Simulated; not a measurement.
# CH5B2FO: single points with varied inputs, part 2 of 2

Gaussian basis; the settings change from run to run. The steps go on from the part before.

**6. BHLYP/aug-cc-pVDZ**

Set apart from the defaults: multiplicity 3.

File in.yaml:

```yaml
crystal:
  periodic: [false, false, false]
  atoms:
    - {symbol: B, position_ang: [-1.280416, 0.429971, -0.359832]}
    - {symbol: C, position_ang: [-0.049317, -0.451635, -0.663306]}
    - {symbol: B, position_ang: [1.127189, 0.089329, 0.247315]}
    - {symbol: O, position_ang: [1.178927, -0.044194, 1.592030]}
    - {symbol: F, position_ang: [2.145759, 0.735013, -0.307933]}
    - {symbol: H, position_ang: [-1.918600, 0.244164, 0.639662]}
    - {symbol: H, position_ang: [-1.588257, 1.343518, -1.067828]}
    - {symbol: H, position_ang: [0.275980, -0.425225, -1.703696]}
    - {symbol: H, position_ang: [-0.222327, -1.484644, -0.338334]}
    - {symbol: H, position_ang: [0.414162, -0.487497, 1.964823]}
basis:
  gaussian: {orbitals: aug-cc-pVDZ}
magnetization: {spin_polarized: true, initial_magnetization: 2}
hamiltonian: {xc: {name: BHLYP}}
```

Launch:

```bash
dft run in.yaml --threads 2 --pin off --events-out ev --progress --plain --max-ram 4352MiB
```

Log:

```text
Functional definition: BHLYP
  name "BHLYP"
  cite "Becke, J. Chem. Phys. 98, 1372 (1993) doi:10.1063/1.464304"
  cite "Becke, Phys. Rev. A 38, 3098 (1988) doi:10.1103/PhysRevA.38.3098"
  cite "Lee, Yang & Parr, Phys. Rev. B 37, 785 (1988) doi:10.1103/PhysRevB.37.785"
  parameter a = 0.5
  exchange = (1 - a)*b88_x + a*exact_x
  correlation = lyp_c
1479 factors; their error is unknown
mean field evaluation 1: about -7221.9061 eV, gradient 4.3e1 eV
mean field evaluation 2: about -7221.1368 eV, gradient 4.5e1 eV
mean field evaluation 4: about -7229.7129 eV, gradient 2.2e0 eV
mean field evaluation 8: about -7229.7627 eV, gradient 1.8e-1 eV
mean field evaluation 16: about -7229.8411 eV, gradient 6.5e-3 eV
mean field evaluation 32: about -7229.8411 eV, gradient 1.6e-5 eV
mean field -7229.84109008 eV, -265.6917594983 hartree, gradient 1.6e-5 eV, S^2 2.010047; 2 other end points of the search recorded, 0 dependent functions left out
reference -7229.84133528 eV, -265.6917685090 hartree; 20, 18 occupied and 140, 142 virtual orbitals, 1479 factors
Total energy: -7229.84133528 eV, -265.6917685090 hartree
```

It took 10 s on 2 threads of INTEL XEON PLATINUM 8581C at 2.30GHz, shared host; peak memory 0.67 GiB.

⟨S²⟩ 2.010.

**7. wB97M-V/def2-TZVPD**

This run has high accuracy, the search for lower states set to full.

Changes to in.yaml since step 6:

```diff
@@ -14,4 +14,6 @@
 basis:
-  gaussian: {orbitals: aug-cc-pVDZ}
-magnetization: {spin_polarized: true, initial_magnetization: 2}
-hamiltonian: {xc: {name: BHLYP}}
+  gaussian: {orbitals: def2-TZVPD}
+hamiltonian: {xc: {name: wB97M-V}}
+accuracy: high
+scf: {lower_state_search: full}
+output: {forces: true}
```

The command is unchanged.

Log (excerpt; [...] marks lines left out):

```text
Functional definition: wB97M-V
  name "wB97M-V"
  cite "Mardirossian & Head-Gordon, J. Chem. Phys. 144, 214110 (2016) doi:10.1063/1.4952647"
  cite "Becke, J. Chem. Phys. 107, 8554 (1997) doi:10.1063/1.475007"
  cite "Vydrov & Van Voorhis, J. Chem. Phys. 133, 244103 (2010) doi:10.1063/1.3521275"
  # Of w^i u^j: cxij and so on, Table III.
[...]
  gx(w, u) = 1 - cx + cx01*u + cx10*w
  gss(w, u) = css00 + css04*u^4 + css10*w + css20*w^2 + css43*w^4*u^3
  gos(w, u) = cos00 + cos10*w + (cos20 + cos21*u)*w^2 + (cos60 + cos61*u)*w^6
[...]
      + integral(e_c_pw_mod_opposite_spin*gos(b97_w_opposite, b97_u_opposite)) + vv10(b, c)
3833 factors; integrals over basis functions are off by at most 4.0e-9 eV
603 factors; integrals over basis functions are off by at most 2.4e-9 eV
[...]
Atom 0 at    -1.280416     0.429971    -0.359832 Å, force    -0.122233     0.089426     0.010523 eV/Å
Atom 1 at    -0.049317    -0.451635    -0.663306 Å, force    -0.003816    -0.065039    -0.047950 eV/Å
Atom 2 at     1.127189     0.089329     0.247315 Å, force    -0.163336    -0.088455    -0.072584 eV/Å
Atom 3 at     1.178927    -0.044194     1.592030 Å, force     0.055461     0.013684     0.152502 eV/Å
Atom 4 at     2.145759     0.735013    -0.307933 Å, force     0.206780     0.130795    -0.118304 eV/Å
Atom 5 at    -1.918600     0.244164     0.639662 Å, force     0.072971     0.017445    -0.092786 eV/Å
Atom 6 at    -1.588257     1.343518    -1.067828 Å, force     0.033506    -0.096375     0.077421 eV/Å
Atom 7 at     0.275980    -0.425225    -1.703696 Å, force    -0.016904    -0.001090     0.053055 eV/Å
Atom 8 at    -0.222327    -1.484644    -0.338334 Å, force     0.007536     0.043793    -0.018732 eV/Å
Atom 9 at     0.414162    -0.487497     1.964823 Å, force    -0.069965    -0.044183     0.056854 eV/Å
Dipole moment:    -0.348725    -0.355478     0.039811 e Å
```

Wall time 53 s (2 threads of INTEL XEON PLATINUM 8581C at 2.30GHz, shared host); peak memory 2.1 GiB.

Largest force 0.272 eV/Å, dipole 2.40 D.

**8. r2SCAN0/STO-3G**

Options: D3(BJ) dispersion, the search for lower states set to full.

Changes to in.yaml since step 7:

```diff
@@ -14,6 +14,4 @@
 basis:
-  gaussian: {orbitals: def2-TZVPD}
-hamiltonian: {xc: {name: wB97M-V}}
-accuracy: high
+  gaussian: {orbitals: STO-3G}
+hamiltonian: {xc: {name: r2SCAN0}, dispersion: d3bj}
 scf: {lower_state_search: full}
-output: {forces: true}
```

The command is unchanged.

Log (excerpt; [...] marks lines left out):

```text
Warning: the engine holds no damping parameters fitted to this dispersion correction and functional, so the run takes those fitted to r2scan0 beside the three-body term, which d3bj leaves out (hamiltonian.dispersion, under Limitations)
Functional definition: r2SCAN0
  name "r2SCAN0"
  cite "Bursch, Neugebauer, Ehlert & Grimme, J. Chem. Phys. 156, 134105 (2022) doi:10.1063/5.0086040"
  cite "Furness, Kaplan, Ning, Perdew & Sun, J. Phys. Chem. Lett. 11, 8208 (2020) doi:10.1021/acs.jpclett.0c02405"
  cite "Furness, Kaplan, Ning, Perdew & Sun, J. Phys. Chem. Lett. 11, 9248 (2020) doi:10.1021/acs.jpclett.0c03077"
  parent r2scan
[...]
417 factors; integrals over basis functions are off by at most 8.0e-5 eV
[...]
mean field -7136.79900128 eV, -262.2725258009 hartree, gradient 1.3e-5 eV, S^2 0.000000; 0 other end points of the search recorded, 0 dependent functions left out
reference -7136.79900563 eV, -262.2725259609 hartree; 19, 19 occupied and 11, 11 virtual orbitals, 417 factors
Total energy: -7136.84988271 eV, -262.2743956589 hartree
```

Run time: 0.7 s. Hardware: 2 threads of INTEL XEON PLATINUM 8581C at 2.30GHz, shared host.

**9. rPW86-PBE/def2-TZVPP**

Options: charge +1, multiplicity 2, a point charge of 2.00 e beside it.

Changes to in.yaml since step 8:

```diff
@@ -14,4 +14,5 @@
 basis:
-  gaussian: {orbitals: STO-3G}
-hamiltonian: {xc: {name: r2SCAN0}, dispersion: d3bj}
-scf: {lower_state_search: full}
+  gaussian: {orbitals: def2-TZVPP, point_charges: [{charge: 2.00, position_ang: [6.240, 0.255, -0.025]}]}
+total_charge: 1
+magnetization: {spin_polarized: true, initial_magnetization: 1}
+hamiltonian: {xc: {name: rPW86-PBE}}
```

Launched as before.

Log:

```text
Functional definition: rPW86-PBE
  name "rPW86-PBE"
  cite "Murray, Lee & Langreth, J. Chem. Theory Comput. 5, 2754 (2009) doi:10.1021/ct900365q"
  cite "Perdew, Burke & Ernzerhof, Phys. Rev. Lett. 77, 3865 (1996) doi:10.1103/PhysRevLett.77.3865"
  parent pbe
  exchange = rpw86_x
  correlation = pbe_c
1120 factors; their error is unknown
mean field evaluation 1: about -7214.6647 eV, gradient 8.5e1 eV
mean field evaluation 2: about -7076.8436 eV, gradient 1.7e2 eV
mean field evaluation 4: about -7238.9460 eV, gradient 1.3e1 eV
mean field evaluation 8: about -7239.9796 eV, gradient 2.9e0 eV
mean field evaluation 16: about -7240.0298 eV, gradient 3.0e-2 eV
mean field evaluation 32: about -7240.0298 eV, gradient 2.4e-5 eV
mean field evaluation 64: about -7239.7000 eV, gradient 5.3e0 eV
mean field -7240.02981944 eV, -266.0661883958 hartree, gradient 2.4e-5 eV, S^2 0.752677; 8 other end points of the search recorded, 0 dependent functions left out
reference -7240.02993115 eV, -266.0661925013 hartree; 19, 18 occupied and 206, 207 virtual orbitals, 1120 factors
Total energy: -7240.02993115 eV, -266.0661925013 hartree
```

Run time: 14 s. Hardware: 2 threads of INTEL XEON PLATINUM 8581C at 2.30GHz, shared host.

⟨S²⟩ 0.753.

**10. r2SCAN/def2-mTZVPP**

Set apart from the defaults: relativity set to none.

Changes to in.yaml since step 9:

```diff
@@ -14,5 +14,4 @@
 basis:
-  gaussian: {orbitals: def2-TZVPP, point_charges: [{charge: 2.00, position_ang: [6.240, 0.255, -0.025]}]}
-total_charge: 1
-magnetization: {spin_polarized: true, initial_magnetization: 1}
-hamiltonian: {xc: {name: rPW86-PBE}}
+  gaussian: {orbitals: def2-mTZVPP}
+hamiltonian: {xc: {name: r2SCAN}, pseudopotentials: {relativity: none}}
+output: {forces: true}
```

Launched as before.

Log (excerpt; [...] marks lines left out):

```text
Functional definition: r2SCAN
  name "r2SCAN"
  cite "Furness, Kaplan, Ning, Perdew & Sun, J. Phys. Chem. Lett. 11, 8208 (2020) doi:10.1021/acs.jpclett.0c02405"
  cite "Furness, Kaplan, Ning, Perdew & Sun, J. Phys. Chem. Lett. 11, 9248 (2020) doi:10.1021/acs.jpclett.0c03077"
  parent r2scan
[...]
1125 factors; their error is unknown
[...]
mean field -7236.91582225 eV, -265.9517511100 hartree, gradient 6.8e-6 eV, S^2 0.000000; 0 other end points of the search recorded, 0 dependent functions left out
[...]
reference -7236.91583604 eV, -265.9517516166 hartree; 19, 19 occupied and 111, 111 virtual orbitals, 1125 factors
Total energy: -7236.91583604 eV, -265.9517516166 hartree
Atom 0 at    -1.280416     0.429971    -0.359832 Å, force    -0.055054     0.034138     0.014572 eV/Å
Atom 1 at    -0.049317    -0.451635    -0.663306 Å, force    -0.025705     0.019548     0.004166 eV/Å
Atom 2 at     1.127189     0.089329     0.247315 Å, force    -0.123313    -0.070110    -0.105271 eV/Å
Atom 3 at     1.178927    -0.044194     1.592030 Å, force     0.164068     0.077377     0.138378 eV/Å
Atom 4 at     2.145759     0.735013    -0.307933 Å, force     0.143297     0.097156    -0.077041 eV/Å
Atom 5 at    -1.918600     0.244164     0.639662 Å, force     0.020740    -0.001376    -0.009625 eV/Å
Atom 6 at    -1.588257     1.343518    -1.067828 Å, force     0.016239    -0.014375     0.008960 eV/Å
Atom 7 at     0.275980    -0.425225    -1.703696 Å, force     0.021517    -0.002378    -0.052797 eV/Å
Atom 8 at    -0.222327    -1.484644    -0.338334 Å, force    -0.004119    -0.051650     0.012946 eV/Å
Atom 9 at     0.414162    -0.487497     1.964823 Å, force    -0.157671    -0.088330     0.065713 eV/Å
Dipole moment:    -0.321596    -0.354644     0.056185 e Å
```

It took 1.9 s on 2 threads of INTEL XEON PLATINUM 8581C at 2.30GHz, shared host.

Largest force 0.228 eV/Å, dipole 2.32 D.

**11. All runs side by side**

```csv
level,charge,multiplicity,geometry,functions,energy (eV),time
B3LYP5/def2-TZVPP,0,1,relaxed,225,-7237.541,18 s
r2SCANh/def2-SVP,-1,2,relaxed,95,-7227.875,8.5 s
SPW92/x2c-TZVPPall,-1,2,relaxed,225,-7187.455,2.8 s
B97M-V/x2c-TZVPPall,0,1,shaken,225,-7242.700,6 s
BHLYP/aug-cc-pVDZ,0,3,relaxed,160,-7229.841,10 s
wB97M-V/def2-TZVPD,0,1,relaxed,236,-7238.318,53 s
r2SCAN0/STO-3G,0,1,relaxed,30,-7136.850,0.7 s
rPW86-PBE/def2-TZVPP,1,2,"relaxed, point charge",225,-7240.030,14 s
r2SCAN/def2-mTZVPP,0,1,relaxed,130,-7236.916,1.9 s
```

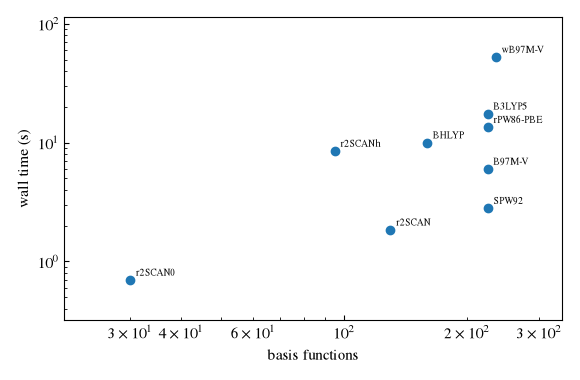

Wall time against the number of basis functions (shared host).

**12. Results**

The summary covers parts 1 to 2.

```
                                         quantity                     value
                                             runs                         9
                                         quickest     r2SCAN0/STO-3G, 0.7 s
                                          slowest  wB97M-V/def2-TZVPD, 53 s
spread of total energies, same state and geometry                  101.5 eV
                  dipole, same state and geometry            2.32 to 2.40 D
```

In words: Run time spans a factor of 75, from r2SCAN0/STO-3G to wB97M-V/def2-TZVPD. The jobs differ in tasks and options as well as level. The totals spread over 101 eV; they can't be compared across methods or bases. At the PBE0-D4/def2-TZVP geometry and in the same state, runs without warnings or point charges leave forces up to 0.27 eV/Å (wB97M-V/def2-TZVPD), against 8.0 eV/Å where the atoms were moved. At that geometry and state the dipole changes by 4 % between the lowest and highest value.

Hardware for the timed runs behind this: 2 threads of Intel Xeon Platinum 8581C. The machines were shared, and the program was a development build.
